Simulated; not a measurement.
## hypothetical GdCuB2: which magnetic order is lowest

Aim: find out whether hypothetical GdCuB2 carries moments, and which collinear order costs least.

Main program and level: unnamed code; PBE with U = 6 eV on Gd f; plane-wave spin-polarised DFT, collinear, default PAW files, relaxation of atoms and cell.

### Step 1. Set-up

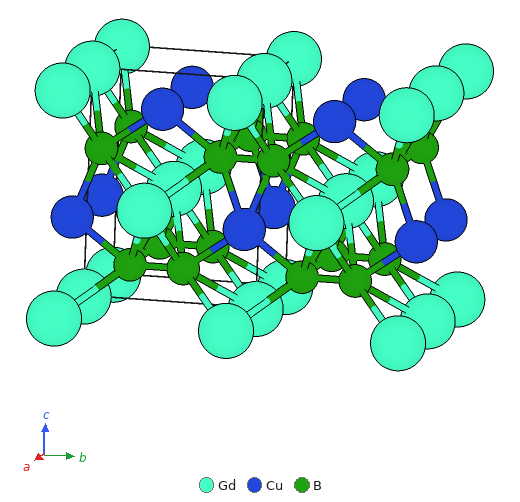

Start, viewed slightly off an axis; gadolinium teal, copper blue, boron green. 2×2×1 cells are drawn. This picture shows the conventional cell, with its axes. Some periodic images of atoms are drawn too.

### Step 2. A first, coarse relaxation

Lattice and positions are set free, within the symmetry that the program keeps.

input.yaml reads:

```yaml
crystal:
  lattice:
    - [3.720186, 0.0, 0.0]
    - [0.0, 2.291309, 3.012505]
    - [0.0, -2.291309, 3.012505]
  atoms:
    - { symbol: Gd, position: [0.0, 0.9937042, 0.9937042], spin: 7.0 }
    - { symbol: Cu, position: [0.5, 0.39068256, 0.39068256] }
    - { symbol: B, position: [0.5, 0.546202, 0.85440875] }
    - { symbol: B, position: [0.5, 0.85440875, 0.546202] }
magnetization:
  spin_polarized: true
kpoints:
  mp_grid: { grid: [8, 8, 8] }
hamiltonian:
  xc: pbe
  hubbard: { sites: [{ species: Gd, l: f, u_eff: 6.0 }] }
scf:
  occupations: { method: fermi_dirac, width: 0.1 }
  lower_state_search: "off"
relax:
  adjacent_minimum: "off"
  f_tol: 0.05
  max_steps: 40
  cell: { stress_tol: 0.5 }
```

Command:

```
$ dft run input.yaml --threads 2 --pin off --max-ram 5120MiB --backend cpu --events-out ev --progress --plain --runs-dir out
```

Numbers of over 12 decimals in the logs are rounded to 6 here.

Log:

```text
Gd: projections on atomic orbitals take those of the free atom [Kr 4d10] 4f7 5s2 5p6 5d1 6s2, of charge +0.00 (hamiltonian.pseudopotentials.projection_atoms); the dataset's partial waves leave at most 2.5e-4 of an orbital's norm unspanned inside its sphere
Cu: projections on atomic orbitals take those of the free atom [Ne] 3s2 3p6 3d10 4s1, of charge +0.00 (hamiltonian.pseudopotentials.projection_atoms); the dataset's partial waves leave at most 2.0e-6 of an orbital's norm unspanned inside its sphere
B: projections on atomic orbitals take those of the free atom [He] 2s2 2p1, of charge +0.00 (hamiltonian.pseudopotentials.projection_atoms); the dataset's partial waves leave at most 3.0e-9 of an orbital's norm unspanned inside its sphere
Engine: dft, aarch64-unknown-linux-gnu
Pseudopotentials: kind: paw
Pseudopotential: Gd, paw, valence charge 18, recommended cutoff 420 eV (normal), Gd.paw
Pseudopotential: Cu, paw, valence charge 19, recommended cutoff 420 eV (normal), Cu.paw
Pseudopotential: B, paw, valence charge 3, recommended cutoff 420 eV (normal), B.paw
Functional definition: PBE
  parameter kappa = 0.804
  parameter beta = 0.066725
  exchange = pbe_x(kappa = kappa, mu = beta*pi^2/3)
  correlation = pbe_c(beta = beta)
Crystal: 4 atoms, lattice volume = 51.358 Å³
Basis set: ecut = 420 eV, 993 PW (Γ), exchange–correlation on 50×54×54 points (8 copies of the dense FFT grid, shifted against one another)
Bands: 30, of which v1, the nominal top of the filled ones, is band 22 counted from 1 (21 counted from 0)
Symmetry: 4 space group operations
Space group: Amm2 (ITA 38), of the structure as read, at distance tolerance 3.7e-5 Å
Magnetic group: BNS 38.187 (UNI 285), of the structure as read, at distance tolerance 3.7e-5 Å
k-points: 105 of 512 (time reversal used)
Non-local potential: Gd, projectors of the file, l = 0: 3, l = 1: 2, l = 2: 2, l = 3: 3
Non-local potential: Cu, projectors of the file, l = 0: 3, l = 1: 2, l = 2: 3, l = 3: 1
Non-local potential: B, projectors of the file, l = 0: 2, l = 1: 2, l = 2: 1
PAW form: soft (Blöchl's): semilocal exchange-correlation on the pseudo side does not see the compensation charge
PAW one-centre angular grid: Gd, 590 points (default); XC on 64 Gauss nodes
PAW one-centre angular grid: Cu, 590 points (default); XC on 64 Gauss nodes
PAW one-centre angular grid: B, 110 points (default); XC on 64 Gauss nodes
Initial density: superposition of atomic densities (chi_scale 0.1, normalization cell, long waves kept (reshape's long-wave potential 0.00 eV rms))
Starting moments: Σ|m| = 7 μB on 1 of 4 sites
Initial wavefunctions: pseudopotential atomic-orbital guess
Functional: x = pbe(κ = 0.804, μ = 0.219515), c = pbe(β = 0.066725)
SCF iter   1: F=—  HF=-16289.459677 eV  |F-HF|=—  |Δ(HF+E_count)|=         —  Δρ=4.97e-1 (↑4.84e-1 ↓4.97e-1)  dr2=3.38e2  dr2_m=2.01e1  M=7.651 μB ∫|m|=7.816 μB  β_m=1.00  ethr=3.10e-3  ⟨swp⟩=5.7  Hψ=24031  notcnv=0
preconditioner: auto → Kerker (q_TF=auto, 2.649 Å⁻¹)  [metal: Δε(μ)=0.016 eV  Ē_g=10.989 eV  σ=0.100 eV  W_gap=0.04  n_scr=16 (ndim 8)  ℏωp=29.8 eV  f_vac=0.000  D(μ)=3.60/eV (n_scr^D=36)]
spin=Collinear: Kerker preconditioning applied to the charge; magnetization (m = ρ↑ − ρ↓) channel mixes plain (no charge-response kernel on spin).
SCF iter   2: F=—  HF=-16280.402404 eV  |F-HF|=—  |Δ(HF+E_count)|=    9.06e0  Δρ=1.93e-1 (↑1.89e-1 ↓1.93e-1)  dr2=4.04e1  dr2_m=2.13e-1  M=7.021 μB ∫|m|=7.217 μB  β_m=0.30  ethr=3.10e-3  ⟨swp⟩=3.7  Hψ=19405  notcnv=0
SCF iter   3: F=—  HF=-16267.308909 eV  |F-HF|=—  |Δ(HF+E_count)|=    1.31e1  Δρ=7.42e-2 (↑6.88e-2 ↓7.42e-2)  dr2=7.22e0  dr2_m=1.13e-1  M=7.086 μB ∫|m|=7.268 μB  β_m=0.30  ethr=3.10e-3  ⟨swp⟩=3.9  Hψ=18926  notcnv=0  defer=166
[...]
relax step   2: F+E_penalty+E_count = -16269.52569933 eV  Δ(F+E_penalty+E_count) = -5.859e-1 eV  max|allowed force component| = 1.869e0 eV/Å  Δτ_max = 0.0183 Å  P = +4.670 GPa  Ω = 57.068 Å³  energy of the carried Pulay correction = -4.543e-3 eV  (10 SCF iters, dr2 threshold 4.00e-7 eV, accepted)
[...]
relax step   4: F+E_penalty+E_count = -16269.66620386 eV  Δ(F+E_penalty+E_count) = -8.267e-3 eV  max|allowed force component| = 1.129e-1 eV/Å  Δτ_max = 0.0252 Å  P = +0.042 GPa  Ω = 57.799 Å³  energy of the carried Pulay correction = -5.091e-3 eV  (9 SCF iters, dr2 threshold 4.00e-7 eV, accepted)
[...]
relax step   6: F+E_penalty+E_count = -16269.66674803 eV  Δ(F+E_penalty+E_count) = -2.146e-4 eV  max|allowed force component| = 7.950e-3 eV/Å  Δτ_max = 0.0044 Å  P = +0.012 GPa  Ω = 57.822 Å³  energy of the carried Pulay correction = -5.108e-3 eV  (5 SCF iters, dr2 threshold 3.20e-7 eV, accepted)
[...]
relax step   8: F+E_penalty+E_count = -16269.67833867 eV  Δ(F+E_penalty+E_count) = -1.641e-4 eV  max|allowed force component| = 4.901e-3 eV/Å  Δτ_max = 0.0019 Å  P = +0.003 GPa  Ω = 57.965 Å³  energy of the carried Pulay correction = -1.171e-4 eV  (6 SCF iters, dr2 threshold 4.00e-7 eV, accepted)
[...]
relax step   9: F+E_penalty+E_count = -16269.67845738 eV  Δ(F+E_penalty+E_count) = -1.187e-4 eV  max|allowed force component| = 4.924e-3 eV/Å  Δτ_max = 0.0000 Å  P = +0.003 GPa  Ω = 57.965 Å³  stress off target by 9.89e-2 GPa  SCF on the basis re-selected at this cell (its energy is not comparable with the rows above)  (5 SCF iters)
basis re-selected at this cell: Δ(F+E_penalty+E_count) = -1.187e-4 eV, ΔP = -0.001 GPa vs the last step (what re-selecting the basis moved, of the pressure what is left beyond the Pulay correction that the steps carried, after the strain that the cell walked since its last selection, with what the two solves' SCF thresholds leave and, on support functions, any second-order correction that the steps lacked; it is no m [...]
SCF converged after 5 iterations
Magnetization: 7.1407 μB (25.0704 up, 17.9296 down)
Absolute magnetization: 7.3187 μB (∫|ρ↑−ρ↓|, with the PAW one-centre terms)
Spin contamination: 0.0516 ħ² per cell (⟨S²⟩ above its minimum at these occupations)
Per-site moments (μB) at R_I (Å): [(7.010541, 1.114875), (-0.0065173, 0.843646), (-0.016516, 0.652356), (-0.016516, 0.652356)]
Free energy (F): -16269.678457 eV
Harris-Foulkes:  -16269.678457 eV  (|F-HF|=2.69e-9)
Internal energy: -16269.634501 eV  (E = F + TS)
E sigma→0 (E₀):  -16269.656479 eV
Entropy (-TS):   -0.043956 eV (-10.989 meV/atom)
Fermi energy:    12.184870 eV
--- Per-component energies (eV) ---
  E_band       = -462.113998
  E_kinetic    = 797.768313
  E_local      = -7220.793041  (includes V_loc(G=0)·N_el)
  E_nonlocal   = 688.419426
  E_hartree    = 3140.923363
  E_xc         = -388.637766
  E_vxc        = -446.718819  (∫ρ·V_xc dr)
  E_hubbard    = 0.091356  (on-site DFT+U / exact-exchange correction)
  E_vhub       = -20.872738  (the Hubbard potential's part of the band-sum identity)
  E_paw        = -8258.293123  (= ΣΔE_a)
  E_vpaw       = -541.766126  (= ΣTr[D̂ρ^β])
  E_aug_tail   = 0.000277  (compensation charges beyond the density's cutoff)
  E_ewald      = -5029.113305
  E_smearing   = -0.043956  (= −TS)
  E_closure    = -0.000000  (closes the sum)
  Σ components = -16269.678457   (vs F -16269.678457, Δ=0.00e0)
--- Forces (eV/Å), atoms counted from 1 ---
  atom   1  Gd     0.00000000     0.00000000     0.00075714
  atom   2  Cu     0.00000000     0.00000000    -0.00367879
  atom   3  B      0.00000000    -0.00492358     0.00145508
  atom   4  B      0.00000000     0.00492358     0.00145508
  max |Σ_I F_I| component: 1.15e-5 eV/Å
--- Stress (GPa, compression-positive) ---
        0.013490       0.000000       0.000000
        0.000000      -0.098917       0.000000
        0.000000       0.000000       0.094198
  P = ⅓ Tr σ = 0.0029 GPa (0.029 kbar)
Occupation matrices written to <dir>
--- Relaxed structure (7 steps of the walk, 7 accepted, 2 SCFs on fresh bases) ---
  F+E_penalty+E_count = -16269.67845738 eV   max|allowed force component| = 4.924e-3 eV/Å   (the final SCF, on the basis selected at the relaxed cell)
  cell:  # Å, volume = 57.9645 Å³
    - [3.785741, 0.0, 0.0]
    - [0.0, 2.501329, 3.060629]
    - [0.0, -2.501329, 3.060629]
  atoms:
    - { symbol: Gd, position: [0.0, 0.991069, 0.991069] }
    - { symbol: Cu, position: [0.5, 0.386735, 0.386735] }
    - { symbol: B, position: [0.5, 0.545534, 0.861660] }
    - { symbol: B, position: [0.5, 0.861660, 0.545534] }
```

The job ended after 3.3 min (2 threads of Arm Neoverse V2, shared host; peak memory 0.81 GiB; 6.2 min of CPU time).

Step by step:

| step | energy less that of the first step (eV) | largest force component (eV/Å) | pressure (GPa) | volume (Å³) |
| --- | --- | --- | --- | --- |
| 1 | 0.0000 | 4.7484 | 23.14 | 51.36 |
| 2 | -0.5859 | 1.8695 | 4.67 | 57.07 |
| 3 | -0.7182 | 0.1828 | 1.77 | 56.87 |
| 4 | -0.7264 | 0.1129 | 0.04 | 57.80 |
| 5 | -0.7268 | 0.0716 | -0.03 | 57.83 |
| 6 | -0.7270 | 0.0080 | 0.01 | 57.82 |
| 7* | -0.7384 | 0.0080 | 0.30 | 57.82 |
| 8 | -0.7386 | 0.0049 | 0.00 | 57.96 |
| 9* | -0.7387 | 0.0049 | 0.00 | 57.96 |

Relaxation steps marked * repeat the geometry before them on a plane-wave basis chosen anew for their cell, so energy and pressure can jump there.

The run keeps the 4 symmetry operations that it works with, so distortions that break them were not tested.

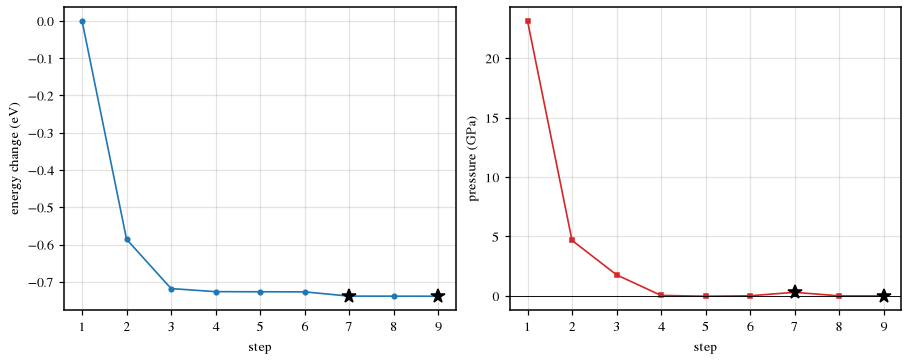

Energy and pressure along the relaxation. Stars mark steps on a basis chosen anew.

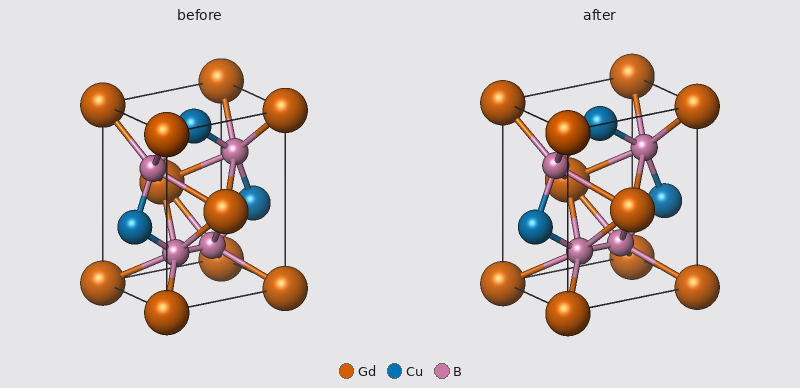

The structure before and after the relaxation, drawn at the same scale.

| conventional cell, symmetrised | before | after | change |
| --- | --- | --- | --- |
| a (Å) | 3.720 | 3.786 | +1.8 % |
| b (Å) | 4.583 | 5.003 | +9.2 % |
| c (Å) | 6.025 | 6.121 | +1.6 % |
| volume (Å³/atom) | 12.84 | 14.49 | +12.9 % |

The atoms that moved most (Å, as changes of fractional coordinates times the final cell):

| atom | dx | dy | dz | length |
| --- | --- | --- | --- | --- |
| B4 | 0.000 | 0.020 | 0.020 | 0.028 |
| B3 | 0.000 | -0.020 | 0.020 | 0.028 |
| Cu2 | 0.000 | 0.000 | -0.024 | 0.024 |
| Gd1 | 0.000 | 0.000 | -0.016 | 0.016 |

Final coordinates:

```xyz
4
Lattice="3.7857 0.0000 0.0000 0.0000 2.5013 3.0606 0.0000 -2.5013 3.0606" Properties=species:S:1:pos:R:3 pbc="T T T"
Gd    0.0000    0.0000    6.0666
Cu    1.8929    0.0000    2.3673
B     1.8929   -0.7907    4.3069
B     1.8929    0.7907    4.3069
```

The relaxation ends with a largest force component of 0.0049 eV/Å and a pressure of 0.00 GPa.

### Step 3. Relaxation

This relaxation starts from the cell in which the run before ended, with a plane-wave basis chosen for that cell.

input.yaml, the sections that differ from step 2:

```yaml
crystal:
  lattice:
    - [3.78574065, 0.0, 0.0]
    - [0.0, 2.50132911, 3.06062876]
    - [0.0, -2.50132911, 3.06062876]
  atoms:
    - { symbol: Gd, position: [0.0, 0.99106928, 0.99106928], spin: 7.0 }
    - { symbol: Cu, position: [0.5, 0.38673459, 0.38673459] }
    - { symbol: B, position: [0.5, 0.54553384, 0.86165979] }
    - { symbol: B, position: [0.5, 0.86165979, 0.54553384] }
kpoints:
  mp_grid: { grid: [12, 12, 12] }
relax:
  adjacent_minimum: "off"
  f_tol: 0.01
  max_steps: 60
  cell: {}
# magnetization, hamiltonian, scf: as in step 2
```

Log:

```text
[...]
Crystal: 4 atoms, lattice volume = 57.965 Å³
Basis set: ecut = 420 eV, 1147 PW (Γ), exchange–correlation on 54×54×54 points (8 copies of the dense FFT grid, shifted against one another)
Bands: 30, of which v1, the nominal top of the filled ones, is band 22 counted from 1 (21 counted from 0)
Symmetry: 4 space group operations
[...]
k-points: 301 of 1728 (time reversal used)
[...]
Starting moments: Σ|m| = 7 μB on 1 of 4 sites
[...]
SCF iter   1: F=—  HF=-16289.682647 eV  |F-HF|=—  |Δ(HF+E_count)|=         —  Δρ=4.88e-1 (↑4.87e-1 ↓4.88e-1)  dr2=4.12e2  dr2_m=1.76e1  M=7.519 μB ∫|m|=7.701 μB  β_m=1.00  ethr=3.10e-3  ⟨swp⟩=5.8  Hψ=68990  notcnv=0
[...]
SCF iter  16: F=-16269.678644 eV  HF=-16269.678644 eV  |F-HF|=2.18e-9  |Δ(HF+E_count)|=   1.21e-8  Δρ=1.26e-6 (↑1.13e-6 ↓1.26e-6)  dr2=3.89e-9  dr2_m=4.38e-11  M=7.145 μB ∫|m|=7.314 μB  ethr=2.33e-10  ⟨swp⟩=4.4  Hψ=59100  notcnv=0
SCF 1 converged in 16 iterations: F = -16269.678644 eV  dr2 = 3.89e-9
[...]
relax step   1: F+E_penalty+E_count = -16269.67864357 eV  Δ(F+E_penalty+E_count) = +0.000e0 eV  max|allowed force component| = 4.374e-3 eV/Å  Δτ_max = 0.0000 Å  P = +0.007 GPa  Ω = 57.965 Å³  (16 SCF iters, dr2 threshold 1.00e-7 eV, accepted)
[...]
relax step   2: F+E_penalty+E_count = -16269.67865085 eV  Δ(F+E_penalty+E_count) = -7.280e-6 eV  max|allowed force component| = 8.534e-3 eV/Å  Δτ_max = 0.0012 Å  P = -0.034 GPa  Ω = 57.991 Å³  energy of the carried Pulay correction = -1.704e-5 eV  (6 SCF iters, dr2 threshold 3.26e-8 eV, accepted)
[...]
relax step   4: F+E_penalty+E_count = -16269.67867260 eV  Δ(F+E_penalty+E_count) = +5.138e-6 eV  max|allowed force component| = 3.283e-3 eV/Å  Δτ_max = 0.0000 Å  P = +0.009 GPa  Ω = 57.963 Å³  stress off target by 1.92e-2 GPa  SCF on the basis re-selected at this cell (its energy is not comparable with the rows above)  (7 SCF iters)
basis re-selected at this cell: Δ(F+E_penalty+E_count) = +5.138e-6 eV, ΔP = -0.000 GPa vs the last step (what re-selecting the basis moved, of the pressure what is left beyond the Pulay correction that the steps carried, after the strain that the cell walked since its last selection, with what the two solves' SCF thresholds leave and, on support functions, any second-order correction that the steps lacked; it is no m [...]
SCF converged after 7 iterations
Magnetization: 7.1453 μB (25.0726 up, 17.9274 down)
Absolute magnetization: 7.3192 μB (∫|ρ↑−ρ↓|, with the PAW one-centre terms)
[...]
Per-site moments (μB) at R_I (Å): [(7.011355, 1.115288), (-0.00575575, 0.843442), (-0.016197, 0.652306), (-0.016197, 0.652306)]
Free energy (F): -16269.678673 eV
[...]
Internal energy: -16269.634762 eV  (E = F + TS)
E sigma→0 (E₀):  -16269.656717 eV
Entropy (-TS):   -0.043911 eV (-10.978 meV/atom)
Fermi energy:    12.181827 eV
[...]
--- Forces (eV/Å), atoms counted from 1 ---
  atom   1  Gd     0.00000000     0.00000000    -0.00206746
  atom   2  Cu     0.00000000     0.00000000    -0.00328192
  atom   3  B      0.00000000     0.00043378     0.00267593
  atom   4  B      0.00000000    -0.00043378     0.00267593
  max |Σ_I F_I| component: 2.48e-6 eV/Å
--- Stress (GPa, compression-positive) ---
        0.019215       0.000000       0.000000
        0.000000       0.003560       0.000000
        0.000000       0.000000       0.002786
  P = ⅓ Tr σ = 0.0085 GPa (0.085 kbar)
Occupation matrices written to <dir>
--- Relaxed structure (3 steps of the walk, 3 accepted, 1 SCFs on fresh bases) ---
[...]
cell:  # Å, volume = 57.9625 Å³
    - [3.785526, 0.0, 0.0]
    - [0.0, 2.499298, 3.063185]
    - [0.0, -2.499298, 3.063185]
  atoms:
    - { symbol: Gd, position: [0.0, 0.991047, 0.991047] }
    - { symbol: Cu, position: [0.5, 0.386869, 0.386869] }
    - { symbol: B, position: [0.5, 0.545362, 0.861720] }
    - { symbol: B, position: [0.5, 0.861720, 0.545362] }
```

It took 4.8 min on 2 threads; peak memory 1.5 GiB.

Step by step:

| step | energy less that of the first step (eV) | largest force component (eV/Å) | pressure (GPa) | volume (Å³) |
| --- | --- | --- | --- | --- |
| 1 | 0.0000 | 0.0044 | 0.01 | 57.96 |
| 2 | 0.0000 | 0.0085 | -0.03 | 57.99 |
| 3 | 0.0000 | 0.0033 | 0.01 | 57.96 |
| 4* | 0.0000 | 0.0033 | 0.01 | 57.96 |

Relaxation steps marked * repeat the geometry before them on a plane-wave basis chosen anew for their cell, so energy and pressure can jump there.

Forces are held to the 4 operations that the run works with; a distortion that breaks them can't arise in this run.

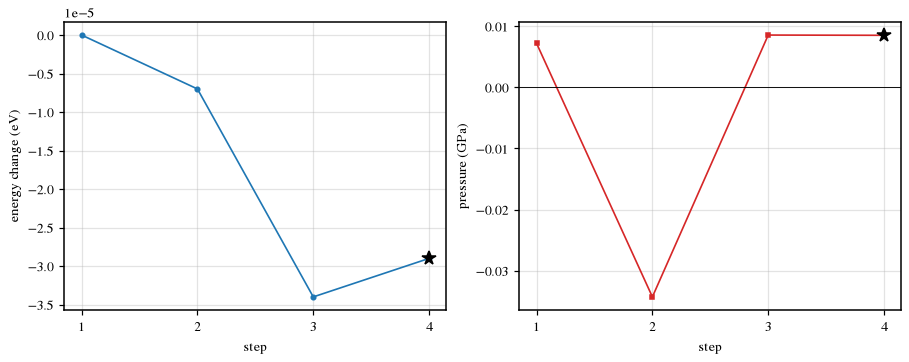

Energy and pressure along the relaxation. Stars mark steps on a basis chosen anew.

| conventional cell, symmetrised | before | after | change |
| --- | --- | --- | --- |
| a (Å) | 3.786 | 3.786 | -0.0 % |
| b (Å) | 5.003 | 4.999 | -0.1 % |
| c (Å) | 6.121 | 6.126 | +0.1 % |
| volume (Å³/atom) | 14.49 | 14.49 | -0.0 % |

The relaxed structure:

```xyz
4
Lattice="3.7855 0.0000 0.0000 0.0000 2.4993 3.0632 0.0000 -2.4993 3.0632" Properties=species:S:1:pos:R:3 pbc="T T T"
Gd    0.0000    0.0000    6.0715
Cu    1.8928    0.0000    2.3701
B     1.8928   -0.7907    4.3101
B     1.8928    0.7907    4.3101
```

### Step 4. Order 1, typed as ferro +

A self-consistent run from these starting moments shows which magnetic state they lead to.

All moments start parallel, the simplest order.

input.yaml, the sections that differ from step 3:

```yaml
crystal:
  lattice:
    - [3.78552551, 0.0, 0.0]
    - [0.0, 2.49929814, 3.0631848]
    - [0.0, -2.49929814, 3.0631848]
  atoms:
    - { symbol: Gd, position: [0.0, 0.99104749, 0.99104749], spin: 7.0 }
    - { symbol: Cu, position: [0.5, 0.38686876, 0.38686876] }
    - { symbol: B, position: [0.5, 0.54536152, 0.86171972] }
    - { symbol: B, position: [0.5, 0.86171972, 0.54536152] }
checkpoint:
  write: ground.run
  compress: false
  write_wavefunctions: false
  write_every: 100000
# magnetization, kpoints, hamiltonian, scf: as in step 3
# relax: removed
```

Log:

```text
[...]
Crystal: 4 atoms, lattice volume = 57.963 Å³
Basis set: ecut = 420 eV, 1147 PW (Γ)
Bands: 30, of which v1, the nominal top of the filled ones, is band 22 counted from 1 (21 counted from 0)
Symmetry: 4 space group operations
[...]
k-points: 301 of 1728 (time reversal used)
[...]
Starting moments: Σ|m| = 7 μB on 1 of 4 sites
[...]
SCF iter   1: F=—  HF=-16289.679937 eV  |F-HF|=—  |Δ(HF+E_count)|=         —  Δρ=4.88e-1 (↑4.87e-1 ↓4.88e-1)  dr2=4.12e2  dr2_m=1.76e1  M=7.521 μB ∫|m|=7.703 μB  β_m=1.00  ethr=3.10e-3  ⟨swp⟩=5.8  Hψ=68954  notcnv=0
[...]
SCF iter  16: F=-16269.678680 eV  HF=-16269.678680 eV  |F-HF|=2.29e-9  |Δ(HF+E_count)|=   1.24e-8  Δρ=1.26e-6 (↑1.14e-6 ↓1.26e-6)  dr2=3.97e-9  dr2_m=4.35e-11  M=7.145 μB ∫|m|=7.315 μB  ethr=2.33e-10  ⟨swp⟩=7.3  Hψ=58468  notcnv=0
SCF 1 converged in 16 iterations: F = -16269.678680 eV  dr2 = 3.97e-9
[...]
SCF converged after 16 iterations
Magnetization: 7.1453 μB (25.0727 up, 17.9273 down)
Absolute magnetization: 7.3192 μB (∫|ρ↑−ρ↓|, with the PAW one-centre terms)
[...]
Per-site moments (μB) at R_I (Å): [(7.011358, 1.115288), (-0.00575533, 0.843442), (-0.016198, 0.652306), (-0.016198, 0.652306)]
Free energy (F): -16269.678680 eV
[...]
Internal energy: -16269.634769 eV  (E = F + TS)
E sigma→0 (E₀):  -16269.656725 eV
Entropy (-TS):   -0.043911 eV (-10.978 meV/atom)
Fermi energy:    12.181821 eV
[...]
Occupation matrices written to <dir>
```

Run time: 1.8 min. Hardware: 2 threads; peak memory 1.3 GiB.

Site moment by atom:

| atom | site moment (μB) |
| --- | --- |
| Gd1 | 7.01 |
| Cu2 | -0.01 |
| B3 | -0.02 |
| B4 | -0.02 |

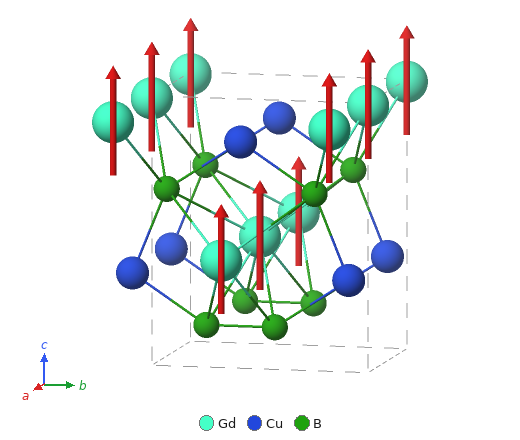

Site moment as arrows, the longest 7.01 μB. Up and down stand for the sign. Arrows give size and sign along the axis of quantisation, drawn up and down the page. 2×1×1 conventional cells are drawn. Some periodic images of atoms are drawn too.

The run ends ferromagnetic, with moments up to 7.01 μB.

(Part 1 of 2 ends here.)

[Logs and program files are shortened in this print: banners, set-up blocks, solver, clock and traceback lines can be left out without a mark of their own.]

[Logs are printed without paths, hosts, clocks, repeated set-up lines and the standing remarks that a program may print on its own settings, such as how far it seeks lower states.]

[Hosts, paths, dates, database ids (printed as entryN), source tags and the programs' standing remarks are cut or masked in the printed files.]

[Where a cell is said to come from a database of computed structures, the database is the Materials Project.]
